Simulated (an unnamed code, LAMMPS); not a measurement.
## Which site? a vacancy of Si in glassy 63GeO2-37SiO2 (mol %) (105 atoms)

Aim: make a vacancy of Si at several sites of glassy 63GeO2-37SiO2 (mol %) (105 atoms), relax each, and compare their energies.

Method: Kohn-Sham DFT, PBE, PAW (set soft_1), plane waves, in the unnamed code.

### Step 1. Starting point

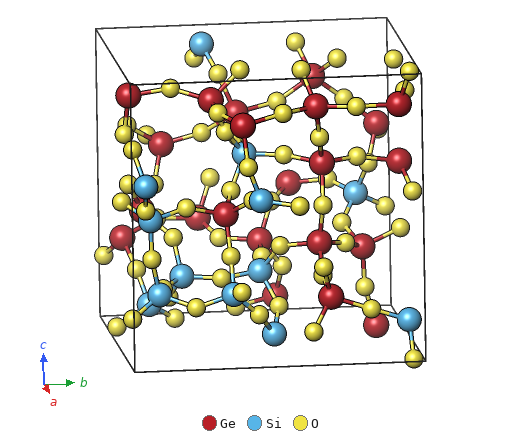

Start, viewed slightly off an axis; germanium red, silicon blue, oxygen yellow. Bonds to atoms that aren't drawn are left out. Some periodic images of atoms are drawn too.

The cell holds 105 atoms: 22 Ge, 13 Si and 70 O. Its edges and angles: a = 11.890 Å, b = 11.890 Å, c = 11.890 Å, α = 90.0°, β = 90.0°, γ = 90.0°. 105 atoms (22 Ge, 13 Si, 70 O) placed at random at 3.15 g/cm³, melted at 4000 K for 10 ps at fixed volume with the Morse and Coulomb pair potential with partial charges (Pedone, Malavasi, Menziani, Cormack and Segre, J. Phys. Chem. B 110, 11780 (2006)). Quenched from 4000 K to 300 K at 25 K/ps and fixed volume, held 10 ps at zero pressure, then minimised at fixed cell.

Limits known from the start: The quench rate of 25 K/ps far exceeds what a furnace or splat quench reaches, so expect more defects and frozen-in strain than in a real sample. The starting topology of bonds comes from the classical model, and needn't be the one that DFT or experiment would give. Sampling is at Γ alone, for a cell whose shortest periodic width is 12 Å.

### Step 2. Single point at the start

A single point comes first, to see the forces before anything moves.

The input, input.yaml:

```yaml
crystal:
  lattice:
    - [11.88987, 0.0, 0.0]
    - [0.0, 11.88987, 0.0]
    - [0.0, 0.0, 11.88987]
  atoms:
    - { symbol: Ge, position: [0.71468, 0.35353, 0.48032] }
    - { symbol: Ge, position: [0.25098, 0.71189, 0.85715] }
    - { symbol: Ge, position: [0.21826, 0.93356, 0.67868] }
    - { symbol: Ge, position: [0.10689, 0.58996, 0.07007] }
    - { symbol: Ge, position: [0.2066, 0.19419, 0.63109] }
    - { symbol: Ge, position: [0.24558, 0.52322, 0.29262] }
    - { symbol: Ge, position: [0.39926, 0.10257, 0.44334] }
    - { symbol: Ge, position: [0.65266, 0.68105, 0.35857] }
    - { symbol: Ge, position: [0.11113, 0.06733, 0.29203] }
    - { symbol: Ge, position: [0.89901, 0.69008, 0.21685] }
    - { symbol: Ge, position: [0.65543, 0.6937, 0.63568] }
    - { symbol: Ge, position: [0.06374, 0.64645, 0.45148] }
    - { symbol: Ge, position: [0.28898, 0.44211, 0.74737] }
    - { symbol: Ge, position: [0.43043, 0.85432, 0.29408] }
    - { symbol: Ge, position: [0.57884, 0.96784, 0.61654] }
    - { symbol: Ge, position: [0.82883, 0.65596, 0.86695] }
    - { symbol: Ge, position: [0.05801, 0.3339, 0.34112] }
    - { symbol: Ge, position: [0.88816, 0.9338, 0.87553] }
    - { symbol: Ge, position: [0.40194, 0.90101, 0.01318] }
    - { symbol: Ge, position: [0.62195, 0.03638, 0.88787] }
    - { symbol: Ge, position: [0.67388, 0.31312, 0.87109] }
    - { symbol: Ge, position: [0.94042, 0.39132, 0.83124] }
    - { symbol: Si, position: [0.74448, 0.11944, 0.21482] }
    - { symbol: Si, position: [0.98667, 0.04893, 0.64043] }
    - { symbol: Si, position: [0.16974, 0.34273, 0.96652] }
    - { symbol: Si, position: [0.94828, 0.44927, 0.56966] }
    - { symbol: Si, position: [0.7809, 0.08725, 0.48118] }
    - { symbol: Si, position: [0.91706, 0.95501, 0.13047] }
    - { symbol: Si, position: [0.21911, 0.8577, 0.43927] }
    - { symbol: Si, position: [0.8195, 0.36513, 0.22154] }
    - { symbol: Si, position: [0.51548, 0.49143, 0.24019] }
    - { symbol: Si, position: [0.6796, 0.51863, 0.05104] }
    - { symbol: Si, position: [0.28806, 0.13591, 0.09181] }
    - { symbol: Si, position: [0.54772, 0.43997, 0.65558] }
    - { symbol: Si, position: [0.50099, 0.22469, 0.22817] }
    - { symbol: O, position: [0.61224, 0.14724, 0.20948] }
    - { symbol: O, position: [0.31449, 0.02048, 0.02344] }
    - { symbol: O, position: [0.08239, 0.95421, 0.631] }
    - { symbol: O, position: [0.21838, 0.82355, 0.76949] }
    - { symbol: O, position: [0.05321, 0.33011, 0.89629] }
    - { symbol: O, position: [0.96973, 0.40409, 0.6915] }
    - { symbol: O, position: [0.89088, 0.78732, 0.87346] }
    - { symbol: O, position: [0.76999, 0.45779, 0.13807] }
    - { symbol: O, position: [0.81532, 0.43616, 0.54484] }
    - { symbol: O, position: [0.75028, 0.97125, 0.89588] }
    - { symbol: O, position: [0.95367, 0.96455, 0.00091] }
    - { symbol: O, position: [0.63336, 0.18022, 0.90957] }
    - { symbol: O, position: [0.25092, 0.07316, 0.71] }
    - { symbol: O, position: [0.12159, 0.77397, 0.47221] }
    - { symbol: O, position: [0.81805, 0.32014, 0.85481] }
    - { symbol: O, position: [0.42056, 0.8621, 0.15138] }
    - { symbol: O, position: [0.69676, 0.69049, 0.4958] }
    - { symbol: O, position: [0.2824, 0.89569, 0.55403] }
    - { symbol: O, position: [0.27968, 0.16015, 0.50702] }
    - { symbol: O, position: [0.80267, 0.23751, 0.17737] }
    - { symbol: O, position: [0.18744, 0.60676, 0.18928] }
    - { symbol: O, position: [0.13723, 0.45026, 0.04315] }
    - { symbol: O, position: [0.16444, 0.96585, 0.37868] }
    - { symbol: O, position: [0.5873, 0.38726, 0.53665] }
    - { symbol: O, position: [0.06465, 0.19146, 0.34643] }
    - { symbol: O, position: [0.45723, 0.20196, 0.35518] }
    - { symbol: O, position: [0.61858, 0.36812, 0.74866] }
    - { symbol: O, position: [0.58463, 0.55394, 0.33809] }
    - { symbol: O, position: [0.97666, 0.65708, 0.33603] }
    - { symbol: O, position: [0.18316, 0.57106, 0.4145] }
    - { symbol: O, position: [0.00459, 0.01538, 0.21149] }
    - { symbol: O, position: [0.26491, 0.38704, 0.87985] }
    - { symbol: O, position: [0.7451, 0.21517, 0.51376] }
    - { symbol: O, position: [0.90836, 0.82728, 0.17126] }
    - { symbol: O, position: [0.40558, 0.19034, 0.13832] }
    - { symbol: O, position: [0.42019, 0.43189, 0.69106] }
    - { symbol: O, position: [0.77672, 0.09051, 0.34561] }
    - { symbol: O, position: [0.75166, 0.67578, 0.7434] }
    - { symbol: O, position: [0.91025, 0.53327, 0.86286] }
    - { symbol: O, position: [0.73731, 0.61795, 0.97792] }
    - { symbol: O, position: [0.69361, 0.9991, 0.53273] }
    - { symbol: O, position: [0.89909, 0.05747, 0.53939] }
    - { symbol: O, position: [0.47896, 0.04858, 0.55065] }
    [... 21 atom lines left out ...]
    - { symbol: O, position: [0.64659, 0.41777, 0.96727] }
    - { symbol: O, position: [0.75058, 0.36519, 0.34043] }
    - { symbol: O, position: [0.57844, 0.57216, 0.65284] }
    - { symbol: O, position: [0.92785, 0.01262, 0.75915] }
    - { symbol: O, position: [0.59066, 0.02401, 0.7474] }
    - { symbol: O, position: [0.26793, 0.58702, 0.77716] }
kpoints:
  mp_grid: { grid: [1, 1, 1] }
hamiltonian:
  xc: pbe
  pseudopotentials: { kind: paw, paw: { folder: soft_1 } }
scf:
  occupations: { method: fermi_dirac, width: 0.05 }
output:
  forces: true
```

Started as:

```bash
$ dft run input.yaml --threads 4 --pin off --max-ram 15872MiB --backend cpu --events-out ev --progress --plain --runs-dir out
```

Numbers of over 12 decimals in the logs are rounded to 6 here.

The log of the run:

```text
Engine: dft, aarch64-unknown-linux-gnu
Pseudopotentials: kind: paw
Pseudopotential: Ge, paw, valence charge 14, recommended cutoff 420 eV (normal), soft_1/Ge.paw
Pseudopotential: Si, paw, valence charge 4, recommended cutoff 420 eV (normal), soft_1/Si.paw
Pseudopotential: O, paw, valence charge 6, recommended cutoff 420 eV (normal), soft_1/O.paw
[... 5 lines on functional and potentials left out ...]
Crystal: 105 atoms, lattice volume = 1680.859 Å³
Basis set: ecut = 420 eV, 32795 PW (Γ), exchange–correlation on 160×160×160 points (8 copies of the dense FFT grid, shifted against one another)
Bands: 495, of which v1, the nominal top of the filled ones, is band 390 counted from 1 (389 counted from 0)
Symmetry: 1 space group operations
Space group: P1 (ITA 1), of the structure as read, at distance tolerance 1.2e-4 Å
k-points: 1
[... 7 lines on functional and potentials left out ...]
Initial density: superposition of atomic densities (chi_scale 0.1, normalization cell, long waves kept (reshape's long-wave potential 0.68 eV rms))
Initial wavefunctions: pseudopotential atomic-orbital guess
Functional: x = pbe(κ = 0.804, μ = 0.219515), c = pbe(β = 0.066725)
SCF iter   1: F=—  HF=-142546.354298 eV  |F-HF|=—  |Δ(HF+E_count)|=         —  Δρ=1.09e-1  dr2=1.56e2  ethr=3.10e-3  ⟨swp⟩=5.0  Hψ=1882  notcnv=0  defer=68
preconditioner: auto → Resta (q_TF=auto, 2.401 Å⁻¹)  ε∞=2.4  [insulator: Δε(μ)=2.541 eV  Ē_g=21.346 eV  σ=0.050 eV  W_gap=1.00  n_scr=388 (ndim 8)  ℏωp=25.3 eV  f_vac=0.206  D(μ)=0.00/eV (n_scr^D=0)  ε∞_Penn≈2.4]
SCF iter   2: F=—  HF=-142503.393983 eV  |F-HF|=—  |Δ(HF+E_count)|=    4.30e1  Δρ=4.24e-2  dr2=1.44e1  ethr=3.10e-3  ⟨swp⟩=3.0  Hψ=1353  notcnv=0  defer=100
SCF iter   3: F=—  HF=-142500.513119 eV  |F-HF|=—  |Δ(HF+E_count)|=    2.88e0  Δρ=1.77e-2  dr2=3.64e0  ethr=1.84e-3  ⟨swp⟩=2.0  Hψ=525  notcnv=0  defer=57
automatic band count: iteration 3 solves 452 bands in place of 495: the levels show a gap, and the empty bands left out lie too high to hold charge; the band table lists the bands solved (type scf.n_extra_bands for more)
SCF iter   4: F=—  HF=-142500.010055 eV  |F-HF|=—  |Δ(HF+E_count)|=   5.03e-1  Δρ=3.42e-3  dr2=1.66e-1  ethr=4.66e-4  ⟨swp⟩=3.0  Hψ=743  notcnv=0  defer=57
SCF iter   5: F=—  HF=-142499.972800 eV  |F-HF|=—  |Δ(HF+E_count)|=   3.73e-2  Δρ=1.47e-3  dr2=3.46e-2  ethr=2.12e-5  ⟨swp⟩=2.0  Hψ=915  notcnv=0  defer=57
SCF iter   6: F=—  HF=-142500.004539 eV  |F-HF|=—  |Δ(HF+E_count)|=   3.17e-2  Δρ=8.22e-4  dr2=8.98e-3  ethr=4.43e-6  ⟨swp⟩=2.0  Hψ=675  notcnv=0  defer=57
SCF iter   7: F=—  HF=-142500.002922 eV  |F-HF|=—  |Δ(HF+E_count)|=   1.62e-3  Δρ=1.95e-4  dr2=6.39e-4  ethr=1.15e-6  ⟨swp⟩=2.0  Hψ=770  notcnv=0  defer=57
SCF iter   8: F=—  HF=-142500.003209 eV  |F-HF|=—  |Δ(HF+E_count)|=   2.87e-4  Δρ=8.27e-5  dr2=9.99e-5  ethr=8.19e-8  ⟨swp⟩=2.0  Hψ=638  notcnv=0  defer=57
SCF iter   9: F=—  HF=-142500.003057 eV  |F-HF|=—  |Δ(HF+E_count)|=   1.52e-4  Δρ=4.57e-5  dr2=2.84e-5  ethr=1.28e-8  ⟨swp⟩=2.0  Hψ=675  notcnv=0  defer=57
SCF iter  10: F=—  HF=-142500.003052 eV  |F-HF|=—  |Δ(HF+E_count)|=   5.07e-6  Δρ=9.08e-6  dr2=1.37e-6  ethr=3.65e-9  ⟨swp⟩=2.0  Hψ=672  notcnv=0  defer=57
SCF iter  11: F=—  HF=-142500.003052 eV  |F-HF|=—  |Δ(HF+E_count)|=   2.73e-7  Δρ=7.23e-6  dr2=6.74e-7  ethr=1.75e-10  ⟨swp⟩=2.0  Hψ=763  notcnv=0  defer=57
SCF iter  12: F=-142500.003052 eV  HF=-142500.003052 eV  |F-HF|=1.57e-8  |Δ(HF+E_count)|=   1.04e-7  Δρ=1.31e-6  dr2=3.02e-8  ethr=1.28e-11  ⟨swp⟩=3.0  Hψ=1786  notcnv=0
SCF 1 converged in 12 iterations: F = -142500.003052 eV  dr2 = 3.02e-8
  greatest PAW one-centre occupation: 0.999 electrons in one spin orbital (limit 2), on the Ge atom at site 12 (counted from 0), in its partial waves of l = 2
SCF converged after 12 iterations
Free energy (F): -142500.003052 eV
Harris-Foulkes:  -142500.003052 eV  (|F-HF|=1.57e-8)
Internal energy: -142500.003052 eV  (E = F + TS)
E sigma→0 (E₀):  -142500.003052 eV
Fermi energy:    3.189356 eV
--- Per-component energies (eV) ---
  E_band       = -7578.698480
  E_kinetic    = 14545.759303
  E_local      = -110011.232840  (includes V_loc(G=0)·N_el)
  E_nonlocal   = 8976.263557
  E_hartree    = 48609.713997
  E_xc         = -7268.150583
  E_vxc        = -8387.671819  (∫ρ·V_xc dr)
  E_paw        = -62623.898345  (= ΣΔE_a)
  E_vpaw       = -9921.320167  (= ΣTr[D̂ρ^β])
  E_aug_tail   = 0.056836  (compensation charges beyond the density's cutoff)
  E_ewald      = -34728.514978
  E_smearing   = -0.000000  (= −TS)
  E_closure    = -0.000000  (closes the sum)
  Σ components = -142500.003052   (vs F -142500.003052, Δ=0.00e0)
--- Forces (eV/Å), atoms counted from 1 ---
  atom   1  Ge     1.69029438    -0.69893441    -0.41286712
  atom   2  Ge     0.26800916    -0.27383499     0.45478526
  atom   3  Ge    -0.74259993     1.48299020    -0.92796001
  atom   4  Ge     0.79830578    -0.84961312     0.57199920
  atom   5  Ge     0.30061938    -1.86026771     0.29435326
  atom   6  Ge    -1.69348959     0.03041073    -0.18182098
  atom   7  Ge     0.28090216    -1.02357618    -0.34205351
  atom   8  Ge    -0.58526392    -0.07821654     0.06580126
  atom   9  Ge     0.52971491    -0.19086928    -0.78301644
  atom  10  Ge     1.08795800     0.57841559     1.14873007
  atom  11  Ge    -0.16004708     0.09946591     0.03522420
  atom  12  Ge     0.05841691    -0.76692418    -1.72713331
  atom  13  Ge    -0.20391966    -0.21046991     1.08244228
  atom  14  Ge    -0.38645855     0.69271851     0.94756935
[...]
atom 104  O     -0.63364817     0.82722819    -0.09096442
  atom 105  O      0.17709915     0.52876902    -0.88018853
  max |Σ_I F_I| component: 1.16e-4 eV/Å
```

Run time: 30 s. Hardware: 4 threads of Arm Neoverse V1, shared host; peak memory 2.4 GiB.

The r.m.s. force at the start is 0.77 eV/Å.

### Step 3. Relaxation

With the cell held, the atoms are moved downhill towards a nearby minimum.

The input, input.yaml:

```yaml
crystal:
  lattice:
    - [11.88987, 0.0, 0.0]
    - [0.0, 11.88987, 0.0]
    - [0.0, 0.0, 11.88987]
  atoms:
    [... the 105 atom lines of step 2 ...]
kpoints:
  mp_grid: { grid: [1, 1, 1] }
hamiltonian:
  xc: pbe
  pseudopotentials: { kind: paw, paw: { folder: soft_1 } }
scf:
  occupations: { method: fermi_dirac, width: 0.05 }
output:
  forces: true
relax:
  f_tol: 0.05
  max_steps: 120
```

The log of the run:

```text
[...]
Crystal: 105 atoms, lattice volume = 1680.859 Å³
Basis set: ecut = 420 eV, 32795 PW (Γ), exchange–correlation on 160×160×160 points (8 copies of the dense FFT grid, shifted against one another)
Bands: 495, of which v1, the nominal top of the filled ones, is band 390 counted from 1 (389 counted from 0)
Symmetry: 1 space group operations
[...]
k-points: 1
[...]
SCF iter   1: F=—  HF=-142546.354297 eV  |F-HF|=—  |Δ(HF+E_count)|=         —  Δρ=1.09e-1  dr2=1.56e2  ethr=3.10e-3  ⟨swp⟩=5.0  Hψ=1882  notcnv=0  defer=68
[...]
SCF iter   9: F=-142500.003037 eV  HF=-142500.003056 eV  |F-HF|=1.97e-5  |Δ(HF+E_count)|=   8.47e-6  Δρ=4.45e-5  dr2=2.72e-5  ethr=8.01e-9  ⟨swp⟩=3.0  Hψ=1613  notcnv=0
SCF 1 converged in 9 iterations: F = -142500.003037 eV  dr2 = 2.72e-5
[...]
relax step   1: F+E_penalty+E_count = -142500.00303681 eV  Δ(F+E_penalty+E_count) = +0.000e0 eV  max|allowed force component| = 2.267e0 eV/Å  Δτ_max = 0.0000 Å  (9 SCF iters, dr2 threshold 6.25e-5 eV, accepted)
[...]
relax step   2: F+E_penalty+E_count = -142503.20224737 eV  Δ(F+E_penalty+E_count) = -3.199e0 eV  max|allowed force component| = 1.644e0 eV/Å  Δτ_max = 0.1448 Å  (7 SCF iters, dr2 threshold 1.00e-4 eV, accepted)
[...]
relax step   3: F+E_penalty+E_count = -142506.44553046 eV  Δ(F+E_penalty+E_count) = -3.243e0 eV  max|allowed force component| = 8.129e-1 eV/Å  Δτ_max = 0.1948 Å  (7 SCF iters, dr2 threshold 1.00e-4 eV, accepted)
relax step   4: F+E_penalty+E_count = -142506.99952987 eV  Δ(F+E_penalty+E_count) = -5.540e-1 eV  max|allowed force component| = 1.884e-1 eV/Å  Δτ_max = 0.2000 Å  (7 SCF iters, dr2 threshold 1.00e-4 eV, accepted)
relax step   5: F+E_penalty+E_count = -142507.21710794 eV  Δ(F+E_penalty+E_count) = -2.176e-1 eV  max|allowed force component| = 1.391e-1 eV/Å  Δτ_max = 0.2000 Å  (10 SCF iters, accepted)
relax step   6: F+E_penalty+E_count = -142507.33211566 eV  Δ(F+E_penalty+E_count) = -1.150e-1 eV  max|allowed force component| = 1.005e-1 eV/Å  Δτ_max = 0.2000 Å  (10 SCF iters, accepted)
relax step   7: F+E_penalty+E_count = -142507.38061215 eV  Δ(F+E_penalty+E_count) = -4.850e-2 eV  max|allowed force component| = 1.230e-1 eV/Å  Δτ_max = 0.2000 Å  (8 SCF iters, dr2 threshold 5.28e-6 eV, accepted)
relax step   8: F+E_penalty+E_count = -142507.41233116 eV  Δ(F+E_penalty+E_count) = -3.172e-2 eV  max|allowed force component| = 1.071e-1 eV/Å  Δτ_max = 0.2000 Å  (7 SCF iters, dr2 threshold 7.91e-6 eV, accepted)
relax step   9: F+E_penalty+E_count = -142507.44863706 eV  Δ(F+E_penalty+E_count) = -3.631e-2 eV  max|allowed force component| = 4.307e-2 eV/Å  Δτ_max = 0.2000 Å  (7 SCF iters, dr2 threshold 8.69e-6 eV, accepted)
relax step  10: F+E_penalty+E_count = -142507.44863933 eV  Δ(F+E_penalty+E_count) = -2.265e-6 eV  max|allowed force component| = 4.304e-2 eV/Å  Δτ_max = 0.0000 Å  (5 SCF iters, accepted)
relax step  11: F+E_penalty+E_count = -142507.45200785 eV  Δ(F+E_penalty+E_count) = -3.369e-3 eV  max|allowed force component| = 1.741e-1 eV/Å  Δτ_max = 0.1384 Å  (9 SCF iters, accepted)
relax step  12: F+E_penalty+E_count = -142507.46163896 eV  Δ(F+E_penalty+E_count) = -9.631e-3 eV  max|allowed force component| = 1.075e-1 eV/Å  Δτ_max = 0.0459 Å  (6 SCF iters, dr2 threshold 3.03e-5 eV, accepted)
relax step  13: F+E_penalty+E_count = -142507.46309664 eV  Δ(F+E_penalty+E_count) = -1.458e-3 eV  max|allowed force component| = 1.470e-2 eV/Å  Δτ_max = 0.0087 Å  (6 SCF iters, dr2 threshold 4.40e-6 eV, accepted)
[...]
relax step  14: F+E_penalty+E_count = -142507.46309673 eV  Δ(F+E_penalty+E_count) = -9.092e-8 eV  max|allowed force component| = 1.479e-2 eV/Å  Δτ_max = 0.0000 Å  (3 SCF iters, accepted)
SCF converged after 3 iterations
Free energy (F): -142507.463097 eV
[...]
Internal energy: -142507.463097 eV  (E = F + TS)
E sigma→0 (E₀):  -142507.463097 eV
Fermi energy:    3.010995 eV
[...]
--- Forces (eV/Å), atoms counted from 1 ---
  atom   1  Ge     0.00074402    -0.00198923    -0.00269398
  atom   2  Ge    -0.00577718    -0.00594552    -0.00542035
  atom   3  Ge     0.00224847     0.00389284    -0.00303386
  atom   4  Ge    -0.00722736    -0.00258209    -0.00233648
  atom   5  Ge    -0.00205675    -0.00140857     0.00036580
  atom   6  Ge     0.00029630     0.00053114     0.00134375
  atom   7  Ge     0.00397210    -0.00240208     0.00144549
  atom   8  Ge     0.00827648    -0.00115734    -0.00307535
  atom   9  Ge    -0.00641045     0.00218968    -0.00616096
  atom  10  Ge    -0.00931005     0.00367012     0.00070593
  atom  11  Ge    -0.00065279     0.00000097    -0.00360925
  atom  12  Ge    -0.00258783    -0.00627837    -0.00559284
  atom  13  Ge     0.00192419    -0.00133641     0.00257642
  atom  14  Ge     0.00606239     0.00211321    -0.00040771
[...]
atom 104  O      0.00022703    -0.00254345    -0.00199854
  atom 105  O     -0.00007687     0.00377923     0.00141030
  max |Σ_I F_I| component: 1.20e-4 eV/Å
--- Relaxed structure (14 steps of the walk, 14 accepted, 0 SCFs on fresh bases) ---
  F+E_penalty+E_count = -142507.46309673 eV   max|allowed force component| = 1.479e-2 eV/Å
  atoms:
    - { symbol: Ge, position: [0.726220, 0.356389, 0.488433] }
    - { symbol: Ge, position: [0.256927, 0.702729, 0.858194] }
    - { symbol: Ge, position: [0.210697, 0.919646, 0.669812] }
    - { symbol: Ge, position: [0.095730, 0.595917, 0.066534] }
[...]
- { symbol: O, position: [0.295811, 0.580920, 0.772373] }
```

Elapsed: 4.5 min, on 4 threads; peak memory 2.4 GiB; 17 min of CPU time.

The relaxation converged after 14 steps, 7.46 eV below its start, with a largest force component of 0.015 eV/Å.

[end of part 1 of 3]

[Logs are printed without paths, hosts, clocks, repeated set-up lines and the standing remarks that a program may print on its own settings, such as how far it seeks lower states.]

[Hosts, paths, dates, database ids (printed as entryN), source tags and the programs' standing remarks are cut or masked in the printed files.]
